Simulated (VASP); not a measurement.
# BiTeBr: electron bands

BiTeBr, trigonal, space group P3m1 (No. 156), with a = 4.233 Å and c = 6.310 Å. These bands were computed with LDA in VASP (a plane-wave cutoff of 350 eV and 6 × 6 × 4 k-points). Dots are the computed points. Zero is the top of the valence band.

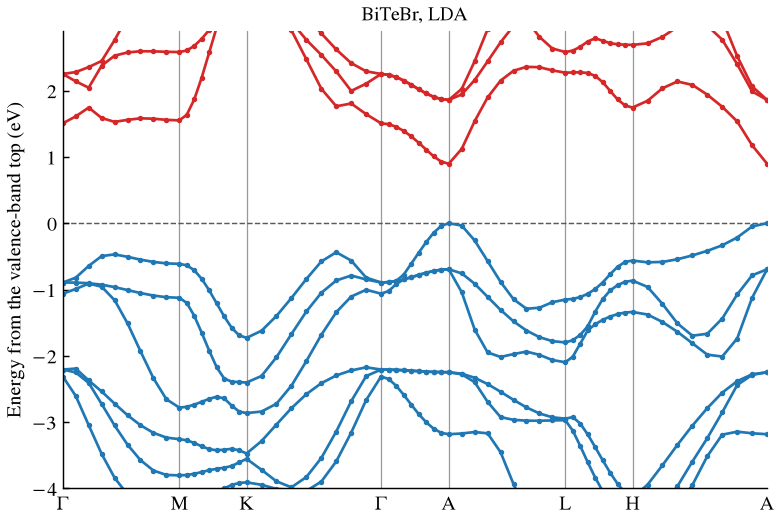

Both band edges lie at A on this path. The gap is 0.90 eV and direct on this path, to within 0.01 eV. No spin–orbit coupling is included, which for Bi and Te changes the bands noticeably.

Run time: 26 s on 4 MPI ranks of Intel Xeon Platinum 8375C at 2.90GHz (Ice Lake), shared host (VASP, SCF and bands, LDA, BiTeBr, 3 atoms, k-mesh 6×6×4, cutoff 350 eV).
